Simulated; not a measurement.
**The substitutional impurity Fe_B in BP (F-43m) at charge 0**

Wanted: the geometry of Fe_B at charge 0 in BP (F-43m), and the states that it brings. We take a cell of 54 host atoms with 1 B taken out and 1 Fe put in.

Method: plane-wave PAW DFT, r2SCAN; relaxation and single points of a defect supercell.

### Step 1. The structure

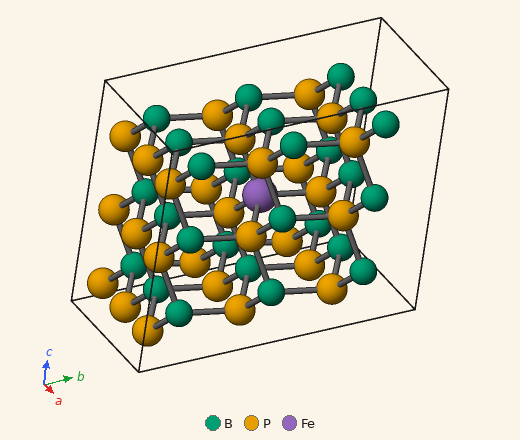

The cell as given, slightly off an axis (boron teal, phosphorus orange, iron purple).

The cell holds 54 atoms: 26 B, 27 P and 1 Fe. Cell: a = 9.623 Å, b = 9.623 Å, c = 9.623 Å, α = 60.0°, β = 60.0°, γ = 60.0°. It derives from BP (space group F-43m). Nearest the centre at fractional (0.667, 0.333, 0.667): Fe47 at 0.00 Å, P22 at 1.96 Å, P40 at 1.96 Å, P24 at 1.96 Å, P28 at 1.96 Å, B41 at 3.21 Å, B35 at 3.21 Å, B29 at 3.21 Å.

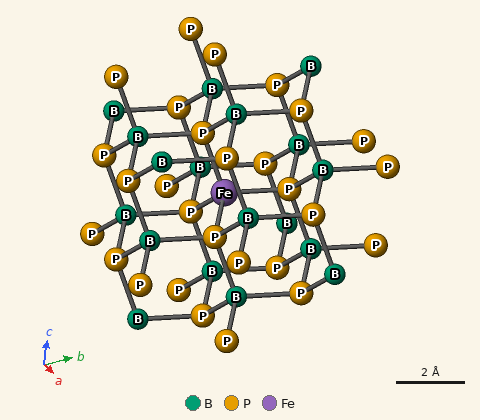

The atoms within 5 Å of the centre.

The host's dielectric constants go in as inputs: 9.31 for the electrons alone, 9.42 with the ions, computed on the host (DFPT, PBEsol, on the r2SCAN cell), and a cell off the functional's own equilibrium shifts the ionic part.

The cell's shortest repeat is 9.6 Å.

The total moment is held at 3 μB.

### Step 2. Geometry, r2SCAN

Random displacements of about 0.05 Å break the site symmetry at the start, so that the relaxation can reach a distorted minimum if there is one. Forces are taken on a 2×2×2 shifted mesh. The moment is locked at 3 μB to get this spin state; other moments, where tried, are runs of their own.

File q0_M3.relax/input.yaml:

```yaml
crystal:
  lattice:
    - [0.0, 6.80455623, 6.80455623]
    - [6.80455623, 0.0, 6.80455623]
    - [6.80455623, 6.80455623, 0.0]
  atoms:
    - { symbol: B, position: [0.0, 0.0, 0.0] }
    - { symbol: P, position: [0.25, 0.25, 0.25] }
    - { symbol: B, position: [0.0, 0.0, 0.33333333] }
    - { symbol: P, position: [0.25, 0.25, 0.58333333] }
    - { symbol: B, position: [0.0, 0.0, 0.66666667] }
    - { symbol: P, position: [0.25, 0.25, 0.91666667] }
    - { symbol: B, position: [0.0, 0.33333333, 0.0] }
    - { symbol: P, position: [0.25, 0.58333333, 0.25] }
    - { symbol: B, position: [0.0, 0.33333333, 0.33333333] }
    - { symbol: P, position: [0.25, 0.58333333, 0.58333333] }
    - { symbol: B, position: [0.0, 0.33333333, 0.66666667] }
    - { symbol: P, position: [0.25, 0.58333333, 0.91666667] }
    - { symbol: B, position: [0.0, 0.66666667, 0.0] }
    - { symbol: P, position: [0.25, 0.91666667, 0.25] }
    - { symbol: B, position: [0.0, 0.66666667, 0.33333333] }
    - { symbol: P, position: [0.25, 0.91666667, 0.58333333] }
    - { symbol: B, position: [0.0, 0.66666667, 0.66666667] }
    - { symbol: P, position: [0.25, 0.91666667, 0.91666667] }
    - { symbol: B, position: [0.33333333, 0.0, 0.0] }
    - { symbol: P, position: [0.58333333, 0.25, 0.25] }
    - { symbol: B, position: [0.33333333, 0.0, 0.33333333] }
    - { symbol: P, position: [0.58333333, 0.25, 0.58333333] }
    - { symbol: B, position: [0.33333333, 0.0, 0.66666667] }
    - { symbol: P, position: [0.58333333, 0.25, 0.91666667] }
    - { symbol: B, position: [0.33333333, 0.33333333, 0.0] }
    - { symbol: P, position: [0.58333333, 0.58333333, 0.25] }
    - { symbol: B, position: [0.33333333, 0.33333333, 0.33333333] }
    - { symbol: P, position: [0.58333333, 0.58333333, 0.58333333] }
    - { symbol: B, position: [0.33333333, 0.33333333, 0.66666667] }
    - { symbol: P, position: [0.58333333, 0.58333333, 0.91666667] }
    - { symbol: B, position: [0.33333333, 0.66666667, 0.0] }
    - { symbol: P, position: [0.58333333, 0.91666667, 0.25] }
    - { symbol: B, position: [0.33333333, 0.66666667, 0.33333333] }
    - { symbol: P, position: [0.58333333, 0.91666667, 0.58333333] }
    - { symbol: B, position: [0.33333333, 0.66666667, 0.66666667] }
    - { symbol: P, position: [0.58333333, 0.91666667, 0.91666667] }
    - { symbol: B, position: [0.66666667, 0.0, 0.0] }
    - { symbol: P, position: [0.91666667, 0.25, 0.25] }
    - { symbol: B, position: [0.66666667, 0.0, 0.33333333] }
    - { symbol: P, position: [0.91666667, 0.25, 0.58333333] }
    - { symbol: B, position: [0.66666667, 0.0, 0.66666667] }
    - { symbol: P, position: [0.91666667, 0.25, 0.91666667] }
    - { symbol: B, position: [0.66666667, 0.33333333, 0.0] }
    - { symbol: P, position: [0.91666667, 0.58333333, 0.25] }
    - { symbol: B, position: [0.66666667, 0.33333333, 0.33333333] }
    - { symbol: P, position: [0.91666667, 0.58333333, 0.58333333] }
    - { symbol: Fe, position: [0.66666667, 0.33333333, 0.66666667], spin: 3.0 }
    - { symbol: P, position: [0.91666667, 0.58333333, 0.91666667] }
    - { symbol: B, position: [0.66666667, 0.66666667, 0.0] }
    - { symbol: P, position: [0.91666667, 0.91666667, 0.25] }
    - { symbol: B, position: [0.66666667, 0.66666667, 0.33333333] }
    - { symbol: P, position: [0.91666667, 0.91666667, 0.58333333] }
    - { symbol: B, position: [0.66666667, 0.66666667, 0.66666667] }
    - { symbol: P, position: [0.91666667, 0.91666667, 0.91666667] }
  host:
    repeats: [3, 3, 3]
    atoms:
      - { symbol: B, position: [0.0, 0.0, 0.0] }
      - { symbol: P, position: [0.75, 0.75, 0.75] }
basis:
  ecutwfc: 500
  xc_grid: 2
hamiltonian:
  xc: r2scan
  pseudopotentials: { kind: paw, paw: { folder: soft_1 } }
kpoints:
  mp_grid: { grid: [2, 2, 2], shift: [0.5, 0.5, 0.5] }
magnetization:
  spin_polarized: true
  initial_magnetization: 3
  spin_locking: { lock_magnetization: hard }
scf:
  occupations: { method: fixed }
  max_iter: 100
output:
  forces: true
  charged_corrections:
    epsilon: 9.31
    static_epsilon: 9.42
    defect_position: [0.666667, 0.333333, 0.666667]
relax:
  f_tol: 0.02
  max_steps: 80
  random_displacement: { amplitude: 0.05, seed: 8532 }
checkpoint:
  write: "../q0_M3.relax.run"
  compress: false
  write_wavefunctions: true
  write_every: 100000
```

Run with:

```sh
> dft run input.yaml --threads 4 --pin off --max-ram 7536MiB --backend cpu --events-out ev --progress --plain --runs-dir out
```

Numbers of over 12 decimals in the logs are rounded to 6 here.

Log:

```text
[... repeated set-up lines and file paths are left out, and long positions are rounded to six places ...]
Warning: This run holds its total moment fixed (magnetization.spin_locking.lock_magnetization: hard) and mixes its density by anderson or broyden (scf.mixing.algorithm, typed or taken by auto). [...]
Engine: dft, aarch64-unknown-linux-gnu
Pseudopotentials: kind: paw
Pseudopotential: B, paw, valence charge 3, recommended cutoff 500 eV (meta_gga), soft_1/B.paw
Pseudopotential: P, paw, valence charge 5, recommended cutoff 500 eV (meta_gga), soft_1/P.paw
Pseudopotential: Fe, paw, valence charge 16, recommended cutoff 500 eV (meta_gga), soft_1/Fe.paw
Functional definition: r2SCAN
  parameter k0 = 0.174
  parameter k1 = 0.065
  parameter a1 = 4.9479
  exchange = r2scan_x(k0 = k0, k1 = k1, a1 = a1)
  correlation = r2scan_c
Crystal: 54 atoms, lattice volume = 630.129 Å³
Basis set: ecut = 500 eV, 16049 PW (Γ), exchange–correlation on 144×144×144 points (8 copies of the dense FFT grid, shifted against one another)
Bands: 170, of which v1, the nominal top of the filled ones, is band 115 counted from 1 (114 counted from 0)
Symmetry: 1 space group operations
k-points: 4 of 8 (time reversal used)
Non-local potential: B, projectors of the file, l = 0: 2, l = 1: 2, l = 2: 1
Non-local potential: P, projectors of the file, l = 0: 2, l = 1: 2, l = 2: 1
Non-local potential: Fe, projectors of the file, l = 0: 3, l = 1: 2, l = 2: 3, l = 3: 1
PAW form: soft (Blöchl's): semilocal exchange-correlation on the pseudo side does not see the compensation charge
PAW frozen core: B, regenerated for the run's functional (the file was generated under x = pbe(κ = 0.804, μ = 0.219515), c = pbe(β = 0.066725))
PAW frozen core: P, regenerated for the run's functional (the file was generated under x = pbe(κ = 0.804, μ = 0.219515), c = pbe(β = 0.066725))
PAW frozen core: Fe, regenerated for the run's functional (the file was generated under x = pbe(κ = 0.804, μ = 0.219515), c = pbe(β = 0.066725))
PAW one-centre angular grid: B, 302 points (default); XC on 223 of its mesh's 2233 points in the sphere
PAW one-centre angular grid: P, 302 points (default); XC on 160 Gauss nodes
PAW one-centre angular grid: Fe, 590 points (default); XC on 160 Gauss nodes
Initial density: superposition of atomic densities (chi_scale 0.1, normalization cell)
Starting moments: Σ|m| = 3 μB on 1 of 54 sites
Initial wavefunctions: pseudopotential atomic-orbital guess
Functional: x = r2scan, c = r2scan; τ floored in thin density (d = 2e-4 eV/Å³)
SCF iter   1: F=—  HF=-29083.038958 eV  |F-HF|=—  |Δ(HF+E_count)|=         —  Δρ=6.00e-2 (↑4.22e-2 ↓6.00e-2)  dr2=6.42e1  dr2_τ=1.49e0  dr2_m=3.42e0  M=3.000 μB ∫|m|=3.032 μB  β_m=1.20  ethr=3.10e-3  ⟨swp⟩=6.0  Hψ=4994  notcnv=0  defer=408
preconditioner: auto → Resta (q_TF=auto, 2.305 Å⁻¹)  ε∞=4.7  [insulator: Δε(μ)=0.171 eV  Ē_g=11.481 eV  n_scr=136 (ndim 8)  ℏωp=22.0 eV  f_vac=0.000  ε∞_Penn≈4.7]
spin=Collinear: Resta preconditioning applied to the charge; magnetization (m = ρ↑ − ρ↓) channel mixes plain (no charge-response kernel on spin).
SCF iter   2: F=—  HF=-29076.958329 eV  |F-HF|=—  |Δ(HF+E_count)|=    6.08e0  Δρ=4.89e-2 (↑3.25e-2 ↓4.89e-2)  dr2=3.77e1  dr2_τ=1.56e-1  dr2_m=1.04e0  M=3.000 μB ∫|m|=3.250 μB  β_m=1.20  ethr=3.10e-3  ⟨swp⟩=5.0  Hψ=2503  notcnv=0  defer=420  κ⁻¹=1.0e0(r=1)
SCF iter   3: F=—  HF=-29075.380649 eV  |F-HF|=—  |Δ(HF+E_count)|=    1.58e0  Δρ=2.77e-2 (↑2.43e-2 ↓2.77e-2)  dr2=1.89e1  dr2_τ=3.78e-2  dr2_m=1.19e-1  M=3.000 μB ∫|m|=3.126 μB  β_m=1.20  ethr=3.10e-3  ⟨swp⟩=3.9  Hψ=2421  notcnv=0  defer=409  κ⁻¹=4.7e-2(r=2)
SCF iter   4: F=—  HF=-29073.239039 eV  |F-HF|=—  |Δ(HF+E_count)|=    2.14e0  Δρ=9.98e-3 (↑9.98e-3 ↓8.71e-3)  dr2=1.96e0  dr2_τ=9.00e-3  dr2_m=2.04e-2  M=3.000 μB ∫|m|=3.198 μB  β_m=1.20  ethr=3.10e-3  ⟨swp⟩=3.0  Hψ=2117  notcnv=0  defer=421  κ⁻¹=1.1e-2(r=3)
SCF iter   5: F=—  HF=-29073.217904 eV  |F-HF|=—  |Δ(HF+E_count)|=   2.11e-2  Δρ=4.82e-3 (↑4.57e-3 ↓4.82e-3)  dr2=5.94e-1  dr2_τ=1.59e-3  dr2_m=3.33e-3  M=3.000 μB ∫|m|=3.130 μB  β_m=1.20  ethr=8.56e-4  ⟨swp⟩=3.1  Hψ=1756  notcnv=0  defer=425  κ⁻¹=1.2e-3(r=4)
SCF iter   6: F=—  HF=-29073.195326 eV  |F-HF|=—  |Δ(HF+E_count)|=   2.26e-2  Δρ=2.27e-3 (↑1.24e-3 ↓2.27e-3)  dr2=6.59e-2  dr2_τ=3.93e-4  dr2_m=4.31e-3  M=3.000 μB ∫|m|=3.103 μB  β_m=1.20  ethr=2.59e-4  ⟨swp⟩=3.0  Hψ=1989  notcnv=0  defer=428  κ⁻¹=1.8e-4(r=5)
SCF iter   7: F=—  HF=-29073.212359 eV  |F-HF|=—  |Δ(HF+E_count)|=   1.70e-2  Δρ=7.27e-4 (↑6.89e-4 ↓7.27e-4)  dr2=7.02e-3  dr2_τ=1.90e-4  dr2_m=1.06e-4  M=3.000 μB ∫|m|=3.110 μB  β_m=1.20  ethr=2.88e-5  ⟨swp⟩=3.0  Hψ=1971  notcnv=0  defer=428  κ⁻¹=1.7e-5(r=6)
SCF iter   8: F=—  HF=-29073.215474 eV  |F-HF|=—  |Δ(HF+E_count)|=   3.11e-3  Δρ=4.26e-4 (↑4.26e-4 ↓4.08e-4)  dr2=2.64e-3  dr2_τ=4.90e-5  dr2_m=2.21e-5  M=3.000 μB ∫|m|=3.114 μB  β_m=1.20  ethr=3.06e-6  ⟨swp⟩=2.1  Hψ=2083  notcnv=0  defer=428  κ⁻¹=6.6e-6(r=7)
SCF iter   9: F=—  HF=-29073.216734 eV  |F-HF|=—  |Δ(HF+E_count)|=   1.26e-3  Δρ=1.24e-4 (↑1.07e-4 ↓1.24e-4)  dr2=2.69e-4  dr2_τ=2.53e-6  dr2_m=8.41e-6  M=3.000 μB ∫|m|=3.112 μB  β_m=1.20  ethr=1.15e-6  ⟨swp⟩=3.4  Hψ=1975  notcnv=0  defer=428  κ⁻¹=9.9e-7(r=8)
SCF iter  10: F=—  HF=-29073.216880 eV  |F-HF|=—  |Δ(HF+E_count)|=   1.46e-4  Δρ=5.53e-5 (↑4.83e-5 ↓5.53e-5)  dr2=4.19e-5  dr2_τ=2.81e-7  dr2_m=2.24e-6  M=3.000 μB ∫|m|=3.110 μB  β_m=1.20  ethr=1.18e-7  ⟨swp⟩=2.0  Hψ=1940  notcnv=0  defer=428  κ⁻¹=6.3e-7(r=8)
SCF iter  11: F=—  HF=-29073.216895 eV  |F-HF|=—  |Δ(HF+E_count)|=   1.51e-5  Δρ=2.82e-5 (↑2.82e-5 ↓2.52e-5)  dr2=1.13e-5  dr2_τ=1.96e-7  dr2_m=1.82e-7  M=3.000 μB ∫|m|=3.110 μB  β_m=1.20  ethr=4.37e-9  ⟨swp⟩=5.0  Hψ=3824  notcnv=0  κ⁻¹=3.3e-7(r=8)
SCF iter  12: F=-29073.216905 eV  HF=-29073.216905 eV  |F-HF|=8.64e-7  |Δ(HF+E_count)|=   9.10e-6  Δρ=1.61e-5 (↑9.07e-6 ↓1.61e-5)  dr2=2.69e-6  dr2_τ=4.76e-8  dr2_m=2.83e-7  M=3.000 μB ∫|m|=3.110 μB  ethr=4.37e-9  ⟨swp⟩=4.4  Hψ=3559  notcnv=0
SCF 1 converged in 12 iterations: F = -29073.216905 eV  dr2 = 2.69e-6
  greatest PAW one-centre occupation: 1.002 electrons in one spin orbital (limit 2), on the Fe atom at site 46 (counted from 0), in its partial waves of l = 1
relax step   1: F+E_penalty+E_count = -29073.21690545 eV  Δ(F+E_penalty+E_count) = +0.000e0 eV  max|allowed force component| = 3.158e0 eV/Å  Δτ_max = 0.0000 Å  (12 SCF iters, dr2 threshold 1.00e-5 eV, accepted)
[... the SCF cycles and remarks between the steps are left out from here to the last step ...]
[...]
SCF iter   2: F=—  HF=-29076.169633 eV  |F-HF|=—  |Δ(HF+E_count)|=   9.94e-4  Δρ=1.48e-4 (↑1.48e-4 ↓1.10e-4)  dr2=2.90e-4  dr2_τ=2.13e-6  dr2_m=8.50e-6  M=3.000 μB ∫|m|=3.323 μB  β_m=1.20  ethr=1.63e-7  ⟨swp⟩=2.8  Hψ=2358  notcnv=0  defer=428  κ⁻¹=1.0e0(r=1)
SCF iter   3: F=—  HF=-29076.169639 eV  |F-HF|=—  |Δ(HF+E_count)|=   6.65e-6  Δρ=9.61e-5 (↑9.61e-5 ↓9.01e-5)  dr2=1.54e-4  dr2_τ=1.33e-6  dr2_m=4.30e-7  M=3.000 μB ∫|m|=3.323 μB  β_m=1.20  ethr=1.27e-7  ⟨swp⟩=2.0  Hψ=1067  notcnv=0  defer=422  κ⁻¹=7.0e-2(r=2)
SCF iter   4: F=—  HF=-29076.169640 eV  |F-HF|=—  |Δ(HF+E_count)|=   7.99e-7  Δρ=3.49e-5 (↑2.59e-5 ↓3.49e-5)  dr2=1.40e-5  dr2_τ=2.82e-7  dr2_m=1.31e-6  M=3.000 μB ∫|m|=3.323 μB  β_m=1.20  ethr=6.74e-8  ⟨swp⟩=2.1  Hψ=1888  notcnv=0  defer=422  κ⁻¹=2.1e-2(r=3)
SCF iter   5: F=—  HF=-29076.169445 eV  |F-HF|=—  |Δ(HF+E_count)|=   1.96e-4  Δρ=2.27e-5 (↑1.97e-5 ↓2.27e-5)  dr2=8.12e-6  dr2_τ=7.58e-8  dr2_m=2.54e-7  M=3.000 μB ∫|m|=3.323 μB  β_m=1.20  ethr=6.11e-9  ⟨swp⟩=3.0  Hψ=1942  notcnv=0  defer=422  κ⁻¹=1.2e-2(r=4)
SCF iter   6: F=—  HF=-29076.169446 eV  |F-HF|=—  |Δ(HF+E_count)|=   1.21e-6  Δρ=1.71e-5 (↑1.54e-5 ↓1.71e-5)  dr2=3.76e-6  dr2_τ=3.11e-8  dr2_m=2.94e-8  M=3.000 μB ∫|m|=3.323 μB  β_m=1.20  ethr=3.55e-9  ⟨swp⟩=2.1  Hψ=1757  notcnv=0  defer=422  κ⁻¹=2.6e-3(r=5)
SCF iter   7: F=—  HF=-29076.169447 eV  |F-HF|=—  |Δ(HF+E_count)|=   1.60e-6  Δρ=8.25e-6 (↑8.25e-6 ↓8.14e-6)  dr2=6.30e-7  dr2_τ=7.61e-9  dr2_m=7.62e-8  M=3.000 μB ∫|m|=3.324 μB  β_m=1.20  ethr=1.64e-9  ⟨swp⟩=2.5  Hψ=1891  notcnv=0  defer=422  κ⁻¹=9.6e-4(r=6)
SCF iter   8: F=—  HF=-29076.169448 eV  |F-HF|=—  |Δ(HF+E_count)|=   7.54e-7  Δρ=5.41e-6 (↑4.00e-6 ↓5.41e-6)  dr2=2.05e-7  dr2_τ=2.23e-9  dr2_m=1.23e-8  M=3.000 μB ∫|m|=3.323 μB  β_m=1.20  ethr=2.75e-10  ⟨swp⟩=2.9  Hψ=1894  notcnv=0  defer=422  κ⁻¹=6.3e-5(r=7)
SCF iter   9: F=—  HF=-29076.169448 eV  |F-HF|=—  |Δ(HF+E_count)|=   2.10e-7  Δρ=4.51e-6 (↑3.10e-6 ↓4.51e-6)  dr2=1.19e-7  dr2_τ=1.26e-9  dr2_m=4.87e-9  M=3.000 μB ∫|m|=3.323 μB  β_m=1.20  ethr=4.37e-11  ⟨swp⟩=5.0  Hψ=3747  notcnv=0  κ⁻¹=1.9e-5(r=8)
SCF iter  10: F=-29076.169449 eV  HF=-29076.169448 eV  |F-HF|=7.47e-8  |Δ(HF+E_count)|=   1.81e-7  Δρ=3.35e-6 (↑2.21e-6 ↓3.35e-6)  dr2=5.76e-8  dr2_τ=5.82e-10  dr2_m=2.21e-9  M=3.000 μB ∫|m|=3.323 μB  ethr=4.37e-11  ⟨swp⟩=4.9  Hψ=3804  notcnv=0
SCF 7 converged in 10 iterations: F = -29076.169449 eV  dr2 = 5.76e-8
relax step   7: F+E_penalty+E_count = -29076.16944853 eV  Δ(F+E_penalty+E_count) = -2.408e-4 eV  max|allowed force component| = 1.923e-2 eV/Å  Δτ_max = 0.0043 Å  (10 SCF iters, accepted)
NSCF: frozen V_eff on 4 k-points
the band table was solved once a step of the walk had ended and its energy, with any forces and stress, was formed, with the checks that follow a solve (8197 applications of the Hamiltonian). They found nothing against the state; [...]
iter 1 solved again at ethr=2.52e-11 eV; its pass at ethr=3.10e-3 eV (dr2=5.77e-8 eV) is discarded
SCF iter   1: F=—  HF=-29076.169448 eV  |F-HF|=—  |Δ(HF+E_count)|=         —  Δρ=3.35e-6 (↑2.21e-6 ↓3.35e-6)  dr2=5.77e-8  dr2_τ=5.82e-10  dr2_m=2.20e-9  M=3.000 μB ∫|m|=3.323 μB  β_m=1.20  ethr=2.52e-11  ⟨swp⟩=1.0  Hψ=3792  notcnv=0
SCF iter   2: F=-29076.169449 eV  HF=-29076.169448 eV  |F-HF|=6.36e-8  |Δ(HF+E_count)|=   3.25e-8  Δρ=3.07e-6 (↑2.00e-6 ↓3.07e-6)  dr2=4.74e-8  dr2_τ=4.49e-10  dr2_m=1.74e-9  M=3.000 μB ∫|m|=3.323 μB  ethr=2.52e-11  ⟨swp⟩=3.5  Hψ=3228  notcnv=0
SCF 8 converged in 2 iterations: F = -29076.169449 eV  dr2 = 4.74e-8
NSCF: frozen V_eff on 4 k-points
the band table was solved once a step of the walk had ended and its energy, with any forces and stress, was formed, with the checks that follow a solve (5021 applications of the Hamiltonian). They found nothing against the state; [...]
SCF converged after 2 iterations
Stability not checked: this state was not tested for a lower state beside it, because the mixer in use, unlike msr1, does not test its closes by its own steps (another_mixer; see scf.mixing.algorithm and scf.lower_state_search)
Magnetization: 3.0000 μB (116.0000 up, 113.0000 down)
Absolute magnetization: 3.3276 μB (∫|ρ↑−ρ↓|, with the PAW one-centre terms)
Spin contamination: 0.1669 ħ² per cell (⟨S²⟩ above its minimum at these occupations)
Per-site moments (μB) at R_I (Å): [(0.000483432, 0.809381), (-0.00263339, 0.807265), (-0.000207701, 0.809262), [... 51 left out ...]
Free energy (F): -29076.169449 eV
Harris-Foulkes:  -29076.169448 eV  (|F-HF|=6.36e-8)
Internal energy: -29076.169449 eV  (E = F + TS)
E sigma→0 (E₀):  -29076.169449 eV
Fermi energy:    10.217265 (↑ 10.439971, ↓ 9.432974) eV
--- Per-component energies (eV) ---
  E_band       = 173.700011
  E_kinetic    = 3558.415743
  E_local      = -5628.337672  (includes V_loc(G=0)·N_el)
  E_nonlocal   = 1339.336151
  E_hartree    = 2226.519947
  E_xc         = -2819.639357
  E_vxc        = -3065.813865  (∫ρ·V_xc dr)
  E_paw        = -18749.867363  (= ΣΔE_a)
  E_vpaw       = -626.252581  (= ΣTr[D̂ρ^β])
  E_aug_tail   = -0.001139  (compensation charges beyond the density's cutoff)
  E_vtau       = 143.312852  (kinetic-family band-sum trace: ∫τ·v_τ [+ j·A + Jᵃ·Aᵃ] dr)
  E_ewald      = -8999.374046
  E_core_change = -3.221712  (= ΣΔE_core)
  E_smearing   = -0.000000  (= −TS)
  E_closure    = 0.000000  (closes the sum)
  Σ components = -29076.169449   (vs F -29076.169449, Δ=0.00e0)
--- Forces (eV/Å), atoms counted from 1 ---
  atom   1  B     -0.00050345    -0.00022732     0.00058721
  atom   2  P     -0.00167461    -0.00488245     0.00239775
  [... 19 atoms left out ...]
  atom  22  P     -0.01223428     0.00081984     0.01547637
  [... 1 atom left out ...]
  atom  24  P      0.00470123    -0.00125028     0.00404782
  atom  25  B      0.00474758     0.00217261    -0.00512596
  [... 2 atoms left out ...]
  atom  28  P     -0.00596447    -0.00023850     0.01321770
  atom  29  B      0.00608383     0.00123168     0.00028488
  [... 5 atoms left out ...]
  atom  35  B     -0.00360165     0.00462892    -0.00899743
  [... 4 atoms left out ...]
  atom  40  P     -0.01454454    -0.01372613     0.01181392
  atom  41  B     -0.00028410    -0.00434934    -0.00147014
  [... 3 atoms left out ...]
  atom  45  B     -0.00027367    -0.00101104    -0.01085364
  [... 1 atom left out ...]
  atom  47  Fe     0.01922996     0.00906570    -0.01855253
  [... 7 atoms left out ...]
  max |Σ_I F_I| component: 6.70e-3 eV/Å
--- Band table (eV; the first three rows and the last of 8) ---
  k-point 0 ↑: bands = ["-82.1093", "-47.5800", "-46.5064", "-46.4650", [... 162 left out ...] "15.8357", "15.8918", "16.0491", "16.0720"]
  k-point 1 ↑: bands = ["-82.1093", "-47.5800", "-46.5064", "-46.4650", [... 162 left out ...] "15.8618", "15.8746", "16.0581", "16.0704"]
  [... further k-points left out ...]
--- Relaxed structure (7 steps of the walk, 7 accepted, 0 SCFs on fresh bases) ---
  F+E_penalty+E_count = -29076.16944853 eV   max|allowed force component| = 1.923e-2 eV/Å
  atoms:
    - { symbol: B, position: [0.001101, 0.000285, -0.000433] }
    - { symbol: P, position: [0.251193, 0.250201, 0.249271] }
    [... 19 atoms left out ...]
    - { symbol: P, position: [0.574096, 0.240074, 0.575782] }
    [... 1 atom left out ...]
    - { symbol: P, position: [0.581004, 0.243577, 0.932599] }
    - { symbol: B, position: [0.333268, 0.333277, 0.000203] }
    [... 2 atoms left out ...]
    - { symbol: P, position: [0.578860, 0.606702, 0.575234] }
    - { symbol: B, position: [0.329315, 0.332921, 0.666372] }
    [... 5 atoms left out ...]
    - { symbol: B, position: [0.331910, 0.668470, 0.666336] }
    [... 4 atoms left out ...]
    - { symbol: P, position: [0.935940, 0.244898, 0.579150] }
    - { symbol: B, position: [0.666711, -0.004182, 0.666441] }
    [... 3 atoms left out ...]
    - { symbol: B, position: [0.667499, 0.334017, 0.329487] }
    [... 1 atom left out ...]
    - { symbol: Fe, position: [0.664271, 0.335918, 0.659936] }
    [... 7 atoms left out ...]
```

It took 18 min on 4 threads of Arm Neoverse N1, shared host; peak memory 3.7 GiB; 70 min of CPU time.

(Continued in part 2 of 2.)

[Logs are printed without paths, hosts, clocks, repeated set-up lines and the standing remarks that a program may print on its own settings, such as how far it seeks lower states.]

[Hosts, paths, dates, database ids (printed as entryN), source tags and the programs' standing remarks are cut or masked in the printed files.]

[A defect's name tells the site on which it was built; relaxed atoms can leave that site.]

[For some hosts the program warned that the k-mesh of the response run may be too coarse for force constants and the static dielectric constant; such warnings are not shown here.]
